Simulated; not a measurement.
## Geometry relaxation, with input and output: W16O3 (part 3 of 3)

W16O3 (slab, 19 atoms in the cell); DFT PBE+D3(BJ), scalar-relativistic, plane waves, PAW, no spin polarisation; cutoff 420 eV, 3×3×1 k-mesh, Gaussian smearing of 0.1 eV. The structure derives from an entry of the Crystallography Open Database. The input holds or restrains some coordinates. It belongs to a series of runs on one base structure; here: 1 O3 a cell, donor, over a bridge W-W site.

Geometry of the input (Å; fractional positions):
```
6.3187  0.0000  0.0000
0.0000  6.3187  0.0000
0.0000  0.0000  23.5151
W  0.2500  0.7500  0.3402
W  0.2500  0.2500  0.3402
W  0.7500  0.7500  0.3402
W  0.7500  0.2500  0.3402
W  0.5000  0.5000  0.4074
W  0.5000  0.0000  0.4074
W  0.0000  0.5000  0.4074
W  0.0000  0.0000  0.4074
W  0.7500  0.2500  0.4778
W  0.7500  0.7500  0.4778
W  0.2500  0.2500  0.4778
W  0.2500  0.7500  0.4778
W  0.0000  0.0000  0.5381
W  0.0000  0.5000  0.5381
W  0.5000  0.0000  0.5381
W  0.5000  0.5000  0.5381
O  -0.1444  0.3519  0.6689
O  0.0000  0.2500  0.6359
O  0.1444  0.1481  0.6583
```

Output, continued
```
  k-point 4: bands = ["-71.9559", "-71.8007", "-71.2642", "-71.1186", "-71.0941", "-71.0934", "-71.0845", "-71.0796", "-71.0476", "-71.0280", "-71.0135", "-71.0073", "-70.9626", "-70.9521", "-70.9446", "-70.9247", "-36.5635", "-36.3239", "-36.2170", "-36.1003", "-36.0682", "-36.0452", "-35.9520", "-35.8708", "-35.8244", "-35.7732", "-35.7611", "-35.7457", "-35.7291", "-35.6916", "-35.6603", "-35.6279", "-35.6214", "-35.5971", "-35.5507", "-35.5322", "-35.4959", "-35.4647", "-35.4187", "-35.3843", "-35.3669", "-35.2844", "-35.2813", "-35.2263", "-35.2030", "-35.1886", "-35.1715", "-35.1533", "-35.1260", "-35.1055", "-35.0751", "-35.0506", "-34.9894", "-34.9660", "-34.9628", "-34.9572", "-34.9278", "-34.8924", "-34.8886", "-34.8823", "-34.8645", "-34.8615", "-34.7960", "-34.7795", "-16.3754", "-16.1737", "-15.0032", "-4.5459", "-3.8034", "-3.5864", "-3.1118", "-2.9857", "-2.9283", "-2.5810", "-2.3799", "-2.2586", "-2.0839", "-1.9672", "-1.8642", "-1.7760", "-1.6835", "-1.4443", "-1.3857", "-1.3138", "-1.2190", "-1.0958", "-0.9904", "-0.9790", "-0.7496", "-0.6841", "-0.6537", "-0.5041", "-0.4409", "-0.3760", "-0.2200", "-0.1662", "0.0048", "0.1257", "0.1755", "0.2502", "0.3348", "0.4080", "0.4788", "0.7059", "0.7619", "0.8267", "0.8489", "0.9807", "1.0576", "1.1413", "1.2476", "1.3611", "1.4602", "1.6452", "1.8903", "2.1165", "2.1578", "2.2978", "2.3949", "2.4161", "2.5087", "2.5474", "2.6577", "3.0180", "3.0870", "3.1475", "3.2858", "3.5970", "3.7669", "3.9504", "4.0532", "4.0837", "4.1893", "4.2046", "4.4059", "4.4988", "4.6373", "4.6804", "4.7555", "4.8202", "4.8764", "4.9971", "5.0513", "5.2336", "5.3426", "5.4004"]
--- Relaxed structure (42 steps of the walk, 41 accepted, 0 SCFs on fresh bases) ---
  F+E_penalty+E_count = -167850.32085530 eV   max|allowed force component| = 3.706e-2 eV/Å
  atoms:
    - { symbol: W, position: [0.25, 0.75, 0.34020747400000007] }
    - { symbol: W, position: [0.25, 0.25, 0.34020747400000007] }
    - { symbol: W, position: [0.75, 0.75, 0.34020747400000007] }
    - { symbol: W, position: [0.75, 0.25, 0.34020747400000007] }
    - { symbol: W, position: [0.5, 0.5, 0.40738516020000004] }
    - { symbol: W, position: [0.5, 0.0, 0.40738516020000004] }
    - { symbol: W, position: [0.0, 0.5, 0.40738516020000004] }
    - { symbol: W, position: [0.0, 0.0, 0.40738516020000004] }
    - { symbol: W, position: [0.750093602958842, 0.24811818025155374, 0.4759790349212242] }
    - { symbol: W, position: [0.7491527560683352, 0.750638192341826, 0.4760854001835966] }
    - { symbol: W, position: [0.24991375097066043, 0.24801218742788247, 0.47596578886967594] }
    - { symbol: W, position: [0.2507078179280522, 0.7506805021595357, 0.47607948995187005] }
    - { symbol: W, position: [-0.0001650025750985202, 0.03572835880862097, 0.5525897883687988] }
    - { symbol: W, position: [0.00012563550907718378, 0.5297266942686605, 0.54902675378187] }
    - { symbol: W, position: [0.5001302340631824, -0.006147012519093398, 0.5336996331445891] }
    - { symbol: W, position: [0.49973531183746994, 0.49173768402770585, 0.5437759424167158] }
    - { symbol: O, position: [-0.500110940993753, 0.46444597609384564, 0.6171543123730933] }
    - { symbol: O, position: [0.0003093004714154159, 0.26249261156809667, 0.600694635335823] }
    - { symbol: O, position: [-0.0002509051799092138, -0.23314004666852298, 0.597393674348378] }
```

Trajectory as extended XYZ (Å, eV, eV/Å), 11 of the 42 frames kept, from step=1 to step=42
```
19
Lattice="6.3187 0.0000 0.0000 0.0000 6.3187 0.0000 0.0000 0.0000 23.5151" Properties=species:S:1:pos:R:3:forces:R:3 step=1 energy=-167837.73523
W     1.5797    4.7391    8.0000    0.0051   0.0188   1.7858
W     1.5797    1.5797    8.0000    0.0305  -0.0038   1.7591
W     4.7391    4.7391    8.0000   -0.0060  -0.0103   1.7842
W     4.7391    1.5797    8.0000   -0.0205   0.0029   1.7661
W     3.1594    3.1594    9.5797   -0.0240   0.0183  -1.8112
W     3.1594    0.0000    9.5797    0.0160  -0.0251  -1.7997
W     0.0000    3.1594    9.5797    0.0168   0.0214  -1.7091
W     0.0000    0.0000    9.5797   -0.0219  -0.0307  -1.7072
W     4.7391    1.5797   11.2354   -0.1048   0.0202  -0.1283
W     4.7391    4.7391   11.2354   -0.0507   0.1156  -0.0408
W     1.5797    1.5797   11.2354    0.0778   0.0142  -0.1103
W     1.5797    4.7391   11.2354    0.0642  -0.1110  -0.0603
W     0.0000    0.0000   12.6536   -0.0285   0.0115   0.5583
W     0.0000    3.1594   12.6536   -0.0196  -0.0458   0.5590
W     3.1594    0.0000   12.6536   -0.0012   0.0531   0.1170
W     3.1594    3.1594   12.6536    0.0299  -0.0503   0.1362
O    -0.9124    2.2239   15.7296    0.0415   0.0146  -0.0710
O     0.0000    1.5797   14.9536   -2.7056   2.1229  -2.7182
O     0.9124    0.9355   15.4794    2.6969  -2.1335   1.6888
19
Lattice="6.3187 0.0000 0.0000 0.0000 6.3187 0.0000 0.0000 0.0000 23.5151" Properties=species:S:1:pos:R:3:forces:R:3 step=5 energy=-167840.37197
W     1.5797    4.7391    8.0000    0.1284  -0.0351   1.9606
W     1.5797    1.5797    8.0000    0.0429   0.0257   1.9195
W     4.7391    4.7391    8.0000   -0.1187  -0.0170   1.9231
W     4.7391    1.5797    8.0000   -0.0983   0.0277   1.8581
W     3.1594    3.1594    9.5797   -0.0301   0.2551  -1.9163
W     3.1594    0.0000    9.5797   -0.0076  -0.1592  -1.7445
W     0.0000    3.1594    9.5797    0.0880   0.2060  -1.1438
W     0.0000    0.0000    9.5797    0.0613  -0.1639  -1.1624
W     4.7533    1.5916   11.2448    0.0615  -0.0904  -0.0934
W     4.7355    4.7527   11.2721   -0.1293  -0.0871  -0.1230
W     1.5757    1.5797   11.2452    0.0359   0.0789  -0.1063
W     1.5647    4.7498   11.2870   -0.1075   0.0187   0.0163
W     0.0271    0.0367   12.8845    0.4057   0.2015   0.9031
W     0.0016    3.1262   12.7721   -0.0895  -0.0082   0.2257
W     3.1926    0.0371   12.6493    0.2867  -0.0859  -0.0443
W     3.1939    3.1353   12.6323    0.0819   0.0249  -0.0375
O    -0.9823    2.2023   15.2187   -0.0519   0.1997  -0.7557
O     0.1937    1.8742   14.5514   -0.3992   1.8252  -0.2357
O     0.7114    0.5878   14.8625   -0.1594  -2.2165  -1.4439
19
Lattice="6.3187 0.0000 0.0000 0.0000 6.3187 0.0000 0.0000 0.0000 23.5151" Properties=species:S:1:pos:R:3:forces:R:3 step=9 energy=-167844.25119
W     1.5797    4.7391    8.0000    0.0619   0.0048   2.0213
W     1.5797    1.5797    8.0000    0.0873  -0.0259   1.9400
W     4.7391    4.7391    8.0000   -0.0130  -0.0670   1.9700
W     4.7391    1.5797    8.0000   -0.0558  -0.0127   1.8878
W     3.1594    3.1594    9.5797   -0.1091   0.1313  -2.2898
W     3.1594    0.0000    9.5797   -0.1494  -0.1729  -2.2347
W     0.0000    3.1594    9.5797    0.1298   0.1595  -1.3242
W     0.0000    0.0000    9.5797    0.0968  -0.0204  -1.4409
W     4.7296    1.5827   11.2157    0.0885  -0.1668   0.0148
W     4.7219    4.7408   11.2490    0.0503   0.0128   0.0194
W     1.6098    1.5906   11.2299   -0.0849  -0.0719   0.0453
W     1.5840    4.7162   11.2646    0.1074   0.1078   0.0343
W     0.0875    0.0206   12.8826    0.3896  -0.2877   1.2448
W    -0.0244    3.0472   12.8836   -0.4390   0.5875  -1.3451
W     3.2314    0.0125   12.6154   -0.1991  -0.0251  -0.1154
W     3.2061    3.1493   12.6183    0.0018   0.1267   0.0396
O    -1.0537    2.4588   14.8778   -1.5049   0.9889  -0.5881
O     0.2646    2.3352   14.5649    1.7305  -0.1478   1.3206
O     0.5716   -0.0262   14.5736   -0.1883  -1.1226  -1.1948
19
Lattice="6.3187 0.0000 0.0000 0.0000 6.3187 0.0000 0.0000 0.0000 23.5151" Properties=species:S:1:pos:R:3:forces:R:3 step=13 energy=-167845.62652
W     1.5797    4.7391    8.0000    0.0493  -0.0044   2.0107
W     1.5797    1.5797    8.0000    0.0665  -0.0227   1.9857
W     4.7391    4.7391    8.0000    0.0012  -0.0248   1.9333
W     4.7391    1.5797    8.0000   -0.1178   0.0122   1.8679
W     3.1594    3.1594    9.5797   -0.0676   0.0252  -2.2187
W     3.1594    0.0000    9.5797   -0.1645  -0.0170  -2.4380
W     0.0000    3.1594    9.5797    0.2911   0.1723  -1.2632
W     0.0000    0.0000    9.5797    0.2814  -0.0089  -1.5279
W     4.7489    1.5712   11.2023    0.0405   0.2313  -0.1049
W     4.7264    4.7541   11.2343    0.2551   0.1163  -0.1071
W     1.6145    1.5935   11.2419    0.1487  -0.1336   0.0204
W     1.6053    4.7401   11.2546    0.0183   0.1350  -0.2242
W     0.0648   -0.0435   12.9286   -0.1307   0.0598   0.2786
W    -0.0203    3.1182   12.7946   -0.3959  -0.1084   0.8058
W     3.2311    0.0227   12.6083   -0.2260   0.0743   0.0640
W     3.2455    3.1514   12.6232    0.3891  -0.2767   0.4895
O    -1.3073    2.9658   14.4609    0.4682  -0.0377  -1.0424
O    -0.0159    2.0723   14.4333   -0.7791   0.0767  -0.2294
O     0.3888   -0.7088   14.5089   -0.1317  -0.2655  -0.2908
19
Lattice="6.3187 0.0000 0.0000 0.0000 6.3187 0.0000 0.0000 0.0000 23.5151" Properties=species:S:1:pos:R:3:forces:R:3 step=17 energy=-167849.56916
W     1.5797    4.7391    8.0000    0.0009  -0.0195   1.8628
W     1.5797    1.5797    8.0000    0.0652   0.0353   1.7679
W     4.7391    4.7391    8.0000   -0.0455   0.0227   1.8195
W     4.7391    1.5797    8.0000   -0.1398   0.0551   1.6821
W     3.1594    3.1594    9.5797   -0.1498   0.1535  -1.6233
W     3.1594    0.0000    9.5797   -0.1864  -0.0707  -2.4923
W     0.0000    3.1594    9.5797    0.2481   0.2558  -1.2815
W     0.0000    0.0000    9.5797    0.5809  -0.0060  -1.3245
W     4.7438    1.5911   11.1538    0.0852   0.1840   0.1954
W     4.7698    4.8003   11.2051    0.0993  -0.0337  -0.2316
W     1.5984    1.5786   11.2259   -0.1664   0.1035  -0.0413
W     1.6127    4.7536   11.2321   -0.2177  -0.1156  -0.0045
W    -0.0011    0.0433   13.0592    0.3365  -0.4490   0.7452
W    -0.0593    3.0947   12.9048    0.6654   0.5970  -0.8875
W     3.1476    0.0296   12.5778   -0.3711  -0.1024  -0.1640
W     3.3723    3.1609   12.7320   -1.9226   0.2243  -2.0290
O    -1.8105    3.2415   14.0406    0.6512   0.3715   2.7224
O    -0.0534    1.6289   14.1503    0.6358  -0.8771   0.0636
O     0.2239   -1.1548   14.3711   -0.1693  -0.3280  -0.7866
19
Lattice="6.3187 0.0000 0.0000 0.0000 6.3187 0.0000 0.0000 0.0000 23.5151" Properties=species:S:1:pos:R:3:forces:R:3 step=21 energy=-167850.23347
W     1.5797    4.7391    8.0000    0.0774  -0.0112   1.8197
W     1.5797    1.5797    8.0000    0.0833   0.0118   1.8157
W     4.7391    4.7391    8.0000   -0.1187  -0.0263   1.7449
W     4.7391    1.5797    8.0000   -0.1296   0.0304   1.7404
W     3.1594    3.1594    9.5797   -0.0975  -0.0011  -1.8195
W     3.1594    0.0000    9.5797   -0.0233  -0.0040  -2.5812
W     0.0000    3.1594    9.5797   -0.1046   0.0195  -1.2968
W     0.0000    0.0000    9.5797    0.2970   0.0028  -1.3862
W     4.7432    1.5706   11.1888    0.0166  -0.0062  -0.0523
W     4.7443    4.7532   11.1858   -0.0073  -0.0016   0.0256
W     1.5825    1.5871   11.1882    0.0150  -0.0192   0.0813
W     1.5826    4.7340   11.1947    0.0048  -0.0060   0.0107
W     0.0707   -0.0193   13.0439    0.0140   0.0204  -0.0226
W    -0.0196    3.1479   12.9080    0.1556  -0.0092  -0.0227
W     3.0735    0.0053   12.5433   -0.0687  -0.0288   0.0993
W     3.3155    3.1581   12.7471   -0.1161   0.0240  -0.2064
O    -2.0747    3.1551   14.2529    0.0530  -0.0006   0.1027
O     0.1325    1.5177   14.0925   -0.0195   0.0516  -0.0244
O     0.1285   -1.5331   14.1078   -0.0318  -0.0483  -0.0275
19
Lattice="6.3187 0.0000 0.0000 0.0000 6.3187 0.0000 0.0000 0.0000 23.5151" Properties=species:S:1:pos:R:3:forces:R:3 step=26 energy=-167850.24015
W     1.5797    4.7391    8.0000    0.0805  -0.0131   1.8118
W     1.5797    1.5797    8.0000    0.0791   0.0133   1.8132
W     4.7391    4.7391    8.0000   -0.1079  -0.0232   1.7495
W     4.7391    1.5797    8.0000   -0.1059   0.0224   1.7514
W     3.1594    3.1594    9.5797   -0.0513   0.0012  -1.8447
W     3.1594    0.0000    9.5797    0.0061   0.0007  -2.5520
W     0.0000    3.1594    9.5797   -0.1229  -0.0020  -1.3169
W     0.0000    0.0000    9.5797    0.2303  -0.0014  -1.4182
W     4.7428    1.5678   11.1899   -0.0030  -0.0066   0.0064
W     4.7426    4.7500   11.1898   -0.0026   0.0103   0.0030
W     1.5839    1.5808   11.1888   -0.0093  -0.0009  -0.0010
W     1.5839    4.7378   11.1884   -0.0059   0.0035   0.0055
W     0.0687    0.0038   13.0461   -0.0021  -0.0031  -0.0027
W     0.0053    3.1621   12.8836    0.0089   0.0024   0.0157
W     3.0713    0.0002   12.5510    0.0309  -0.0033  -0.0061
W     3.2874    3.1592   12.7424   -0.0075   0.0018   0.0239
O    -2.2266    3.1611   14.3072   -0.0151  -0.0020  -0.0130
O     0.1090    1.5445   14.0879   -0.0025  -0.0132  -0.0138
O     0.1083   -1.5409   14.0854    0.0010   0.0132  -0.0125
19
Lattice="6.3187 0.0000 0.0000 0.0000 6.3187 0.0000 0.0000 0.0000 23.5151" Properties=species:S:1:pos:R:3:forces:R:3 step=30 energy=-167850.24741
W     1.5797    4.7391    8.0000    0.0727  -0.0362   1.7859
W     1.5797    1.5797    8.0000    0.0640   0.0350   1.8006
W     4.7391    4.7391    8.0000   -0.0805  -0.0281   1.7486
W     4.7391    1.5797    8.0000   -0.0561   0.0239   1.7636
W     3.1594    3.1594    9.5797    0.0236   0.0146  -1.8436
W     3.1594    0.0000    9.5797    0.0497   0.0263  -2.4908
W     0.0000    3.1594    9.5797   -0.1301  -0.0184  -1.3207
W     0.0000    0.0000    9.5797    0.0821   0.0014  -1.4576
W     4.7409    1.5669   11.1950   -0.0142  -0.0399   0.0446
W     4.7407    4.7481   11.1961    0.0088   0.0360  -0.0140
W     1.5839    1.5741   11.1898   -0.0025   0.0136  -0.0824
W     1.5855    4.7444   11.1815    0.0056  -0.0050  -0.0071
W     0.0568    0.0371   13.0611   -0.0068  -0.0100   0.0341
W     0.0325    3.1845   12.8418   -0.1241   0.0406   0.1546
W     3.0790   -0.0032   12.5572    0.1680   0.0249  -0.0350
W     3.2394    3.1628   12.7485    0.1521  -0.0566   0.7142
O    -2.5684    3.1687   14.4310   -0.2591  -0.0068  -0.6495
O     0.0642    1.5863   14.0875    0.0278  -0.1345  -0.0792
O     0.0757   -1.5524   14.0624    0.0183   0.1191  -0.0644
19
Lattice="6.3187 0.0000 0.0000 0.0000 6.3187 0.0000 0.0000 0.0000 23.5151" Properties=species:S:1:pos:R:3:forces:R:3 step=34 energy=-167850.28629
W     1.5797    4.7391    8.0000    0.0564  -0.0443   1.7637
W     1.5797    1.5797    8.0000    0.0274   0.0396   1.7890
W     4.7391    4.7391    8.0000   -0.0574  -0.0396   1.7418
W     4.7391    1.5797    8.0000   -0.0114   0.0336   1.7704
W     3.1594    3.1594    9.5797    0.0181   0.0322  -1.8196
W     3.1594    0.0000    9.5797    0.0376   0.0388  -2.5340
W     0.0000    3.1594    9.5797   -0.0541  -0.0255  -1.2545
W     0.0000    0.0000    9.5797    0.0379  -0.0147  -1.4787
W     4.7379    1.5663   11.1949   -0.0034   0.0180   0.0017
W     4.7388    4.7435   11.1957   -0.0325  -0.0174   0.0015
W     1.5837    1.5706   11.1866   -0.0024   0.0109   0.0096
W     1.5869    4.7453   11.1861   -0.0026  -0.0355   0.0183
W     0.0284    0.0660   13.0273   -0.0010   0.1165   0.0171
W     0.0205    3.2168   12.8564    0.0270   0.0636   0.0093
W     3.1298   -0.0029   12.5483    0.0565  -0.0016  -0.0203
W     3.1960    3.1478   12.7707    0.0117  -0.0052   0.1522
O    -2.8579    3.1462   14.4907   -0.0818  -0.0125  -0.1700
O     0.0422    1.5966   14.0759   -0.0091  -0.0540  -0.0056
O     0.0468   -1.5264   14.0465   -0.0169  -0.1028   0.0082
19
Lattice="6.3187 0.0000 0.0000 0.0000 6.3187 0.0000 0.0000 0.0000 23.5151" Properties=species:S:1:pos:R:3:forces:R:3 step=38 energy=-167850.31667
W     1.5797    4.7391    8.0000    0.0521   0.0304   1.7535
W     1.5797    1.5797    8.0000    0.0103   0.0126   1.7676
W     4.7391    4.7391    8.0000   -0.0533   0.0271   1.7550
W     4.7391    1.5797    8.0000   -0.0135   0.0170   1.7701
W     3.1594    3.1594    9.5797   -0.0027   0.0772  -1.7350
W     3.1594    0.0000    9.5797    0.0016   0.1182  -2.4839
W     0.0000    3.1594    9.5797    0.0045  -0.1620  -1.2671
W     0.0000    0.0000    9.5797   -0.0045  -0.1667  -1.4498
W     4.7425    1.5679   11.1950   -0.0544  -0.0281  -0.0212
W     4.7336    4.7390   11.1986    0.0053   0.0948   0.0120
W     1.5762    1.5656   11.1941    0.0530  -0.0041  -0.0180
W     1.5835    4.7400   11.1996   -0.0001   0.0799  -0.0019
W    -0.0016    0.2246   12.9937   -0.0084   0.0840   0.0251
W     0.0007    3.3691   12.9218   -0.0122  -0.1442   0.0807
W     3.1603   -0.0354   12.5527    0.0057  -0.0751  -0.0370
W     3.1565    3.1051   12.7884   -0.0015   0.0001   0.0610
O    -3.1681    2.9327   14.5149    0.0047   0.0052  -0.0650
O    -0.0012    1.6575   14.1241    0.0043  -0.0001  -0.0130
O    -0.0067   -1.4738   14.0761    0.0092   0.0324  -0.1291
19
Lattice="6.3187 0.0000 0.0000 0.0000 6.3187 0.0000 0.0000 0.0000 23.5151" Properties=species:S:1:pos:R:3:forces:R:3 step=42 energy=-167850.32085
W     1.5797    4.7391    8.0000    0.0404   0.0280   1.7494
W     1.5797    1.5797    8.0000    0.0108   0.0096   1.7527
W     4.7391    4.7391    8.0000   -0.0409   0.0258   1.7514
W     4.7391    1.5797    8.0000   -0.0122   0.0119   1.7536
W     3.1594    3.1594    9.5797   -0.0005   0.1134  -1.7489
W     3.1594    0.0000    9.5797   -0.0004   0.1049  -2.5115
W     0.0000    3.1594    9.5797    0.0009  -0.1497  -1.2845
W     0.0000    0.0000    9.5797   -0.0010  -0.1510  -1.4653
W     4.7397    1.5678   11.1927    0.0125   0.0057   0.0044
W     4.7337    4.7431   11.1952   -0.0064   0.0143   0.0015
W     1.5791    1.5671   11.1924   -0.0156   0.0049  -0.0011
W     1.5842    4.7434   11.1950    0.0084   0.0182   0.0020
W    -0.0010    0.2258   12.9942    0.0029   0.0140  -0.0057
W     0.0008    3.3472   12.9104   -0.0002  -0.0114   0.0265
W     3.1602   -0.0388   12.5500    0.0001  -0.0371   0.0085
W     3.1577    3.1072   12.7869    0.0041   0.0049   0.0118
O    -3.1601    2.9347   14.5124    0.0005   0.0003  -0.0135
O     0.0020    1.6586   14.1254   -0.0037  -0.0007  -0.0102
O    -0.0016   -1.4732   14.0478    0.0003  -0.0059  -0.0213
```

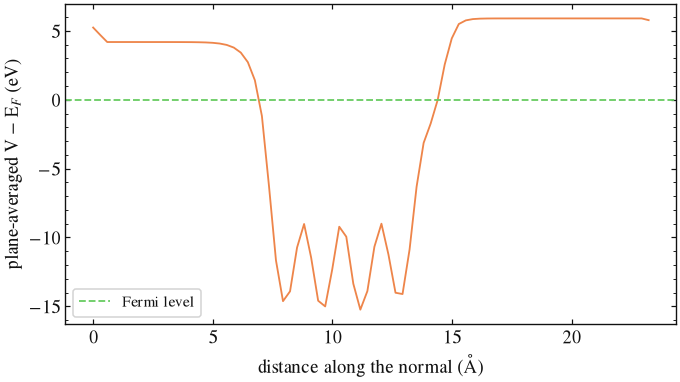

*Plane average of the electrostatic potential energy of an electron across the cell, from the Fermi level.*

The vacuum level lies 5.91 eV above the Fermi level on the upper side and 4.20 eV on the lower.

Summary

- outcome: converged under the restraints of the input
- electrons treated: 242
- free energy: −167850.3209 eV
- work function, top face: 5.91 eV
- work function, bottom face: 4.20 eV
- Fermi energy: 2.707 eV
- gap on the k-point mesh: none (metallic)
- final volume: 938.88 Å³
- work function (upper face): 5.91 eV
- largest force (length of the vector) at the end, held atoms and coordinates included: 2.514 eV/Å
- wall time: 34 min (CPU time 1.8 h)
- peak memory: 2.8 GiB

Remarks

Spin–orbit coupling is left out, which matters for W.

Hardware: 4 threads of Intel Xeon at 2.5 GHz (Skylake/Cascade Lake). The host was shared with other jobs. The program was a development build.
